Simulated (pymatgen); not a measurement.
# X-ray and neutron powder patterns of Al₂CdS₄

Al₂CdS₄ (space group Fd3̄m, No. 227), with a = 10.278 Å (computed by DFT). Both patterns were computed from this one structure by kinematic theory, for Fe Kα radiation (1.9373 Å) and neutrons of 1.622 Å (nuclear scattering alone). The axis Q = 4π sin θ/λ doesn’t depend on the wavelength, so lines of the same planes stand at the same place.

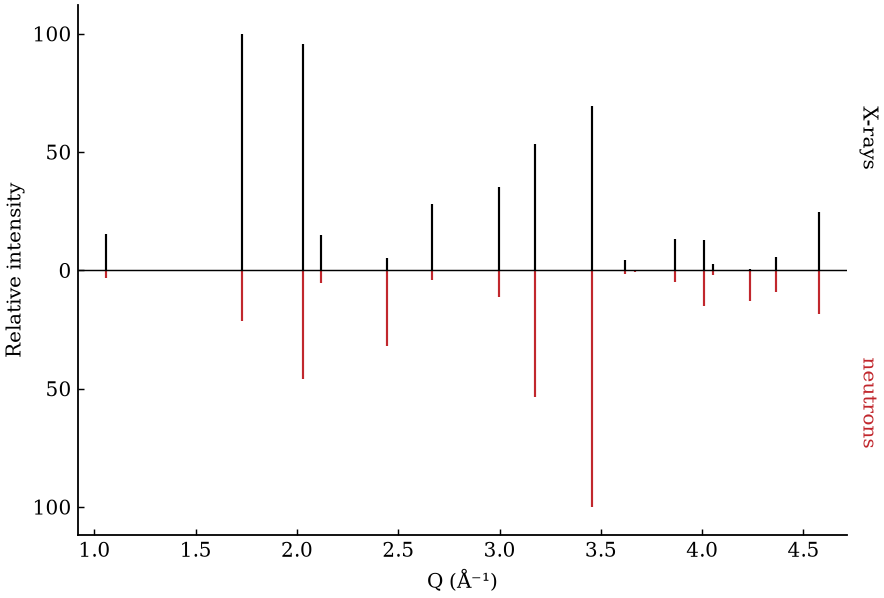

In the range that both cover, (220) (d = 3.634 Å) is the strongest line with X-rays and (440) (d = 1.817 Å) with neutrons. (440) goes from 69 % with X-rays to 100 % with neutrons. (220) goes from 100 % with X-rays to 21 % with neutrons. X-rays scatter from electrons, so Cd with 48 of them outweighs Al with 13, and the atoms' scattering falls off towards high Q. Neutrons scatter from nuclei, without such a fall-off, and with scattering lengths that have nothing to do with the number of electrons: 4.9 fm for Cd, 2.8 fm for S and 3.4 fm for Al. Both patterns are scaled to their strongest line in the range shown; lines under about 0.5 % are missing. The run says nothing on whether this crystal structure is the stable one.

Wall times of the underlying runs (pymatgen, Al2CdS4), all on 1 thread of Arm Neoverse V2, shared host:

| run | wall time |
| --- | --- |
| X-ray powder pattern | 1.3 s |
| neutron powder pattern | 1.3 s |
